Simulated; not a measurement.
The system is CrSBr, space group Pmmn.

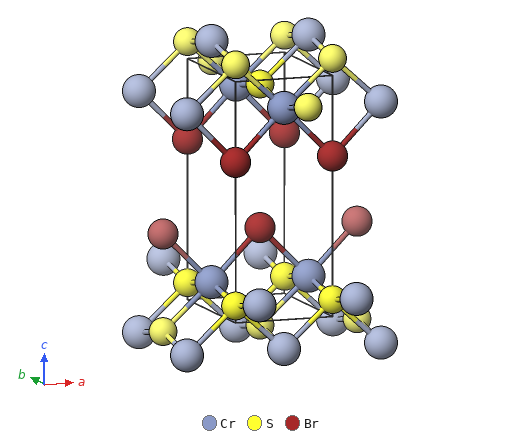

The structure (chromium light blue, sulfur yellow, bromine red). Some periodic images of atoms are drawn too.

It takes space group Pmmn (No. 59, orthorhombic). Conventional cell: a = 3.540 Å, b = 4.755 Å, c = 8.394 Å, α = 90.00°, β = 90.00°, γ = 90.00°. Cr has 4 S at 2.39 to 2.42 Å and 2 Br at 2.51 Å nearest. S has 4 Cr at 2.39 to 2.42 Å nearest. Nearest to Br lie 2 Cr at 2.51 Å. Farther neighbours and most contacts between anions are not listed.

```yaml
crystal:
  lattice:
    - [3.54046, 0.00000, 0.00000]
    - [0.00000, 4.75547, 0.00000]
    - [0.00000, 0.00000, 8.39404]
  atoms:
    - { symbol: Cr, position: [0.50000, 0.00000, 0.87874] }
    - { symbol: Cr, position: [0.00000, 0.50000, 0.12126] }
    - { symbol: S, position: [0.50000, 0.50000, 0.92950] }
    - { symbol: S, position: [0.00000, 0.00000, 0.07050] }
    - { symbol: Br, position: [0.00000, 0.00000, 0.66596] }
    - { symbol: Br, position: [0.50000, 0.50000, 0.33404] }
```

Level of theory: PBE with U = 3.5 eV on Cr d; plane-wave spin-polarised DFT, collinear, default PAW files, self-consistent single point. Settings: cutoff 420 eV, 8×6×4 k-mesh, Fermi-Dirac occupations, smearing width 0.1 eV, initial order ferro ++, supercell matrix ([1, 0, 0], [0, 1, 0], [0, 0, 1]), start orbitals atoms, starting moments 3 3 0 0 0 0 μB. The run is spin-polarised. Functional: PBE with U = 3.5 eV on Cr d. The cell is a computed entry of a database, at its computed volume; whether it is the phase that this substance takes at low temperature was not checked, so the results belong to this structure alone.

Q: Predict the site moment.

The site moments add up to 5.31 μB, near the cell's 6.00 μB; the rest lies between the atoms. Symmetry leaves 3 kinds of site among the 6 atoms, and equivalent atoms carry values of equal size. Of the site moment by atom, the largest in size is 2.94 μB, on Cr1.

Site moment by atom:

```
atom  site moment (μB)
 Cr1              2.94
 Cr2              2.94
  S3             -0.22
  S4             -0.22
 Br5             -0.07
 Br6             -0.07
```

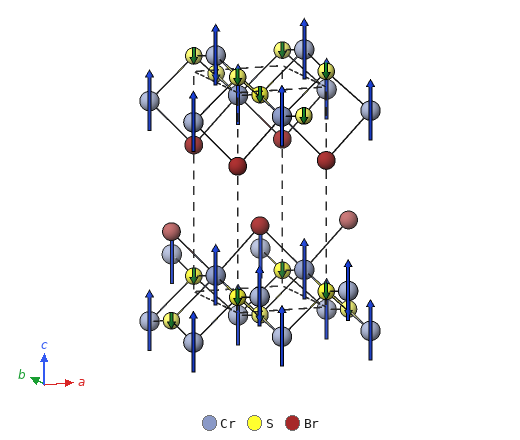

Site moment as arrows, the longest 2.94 μB. Up and down stand for the sign. Arrows give size and sign along the axis of quantisation, drawn up and down the page. Each arrow also spans its atom, so small moments look longer than they are. The two directions have two colours.

Measured cost: 16 s on 4 threads of Arm Neoverse V2, shared host (SCF, PBE+U, spin-polarised, CrSBr, 6 atoms, k-mesh 8×6×4, cutoff 420 eV).

[Logs and program files are shortened in this print: banners, set-up blocks, solver, clock and traceback lines can be left out without a mark of their own.]

[Logs are printed without paths, hosts, clocks, repeated set-up lines and the standing remarks that a program may print on its own settings, such as how far it seeks lower states.]

[Hosts, paths, dates, database ids (printed as entryN), source tags and the programs' standing remarks are cut or masked in the printed files.]

[Where a cell is said to come from a database of computed structures, the database is the Materials Project.]
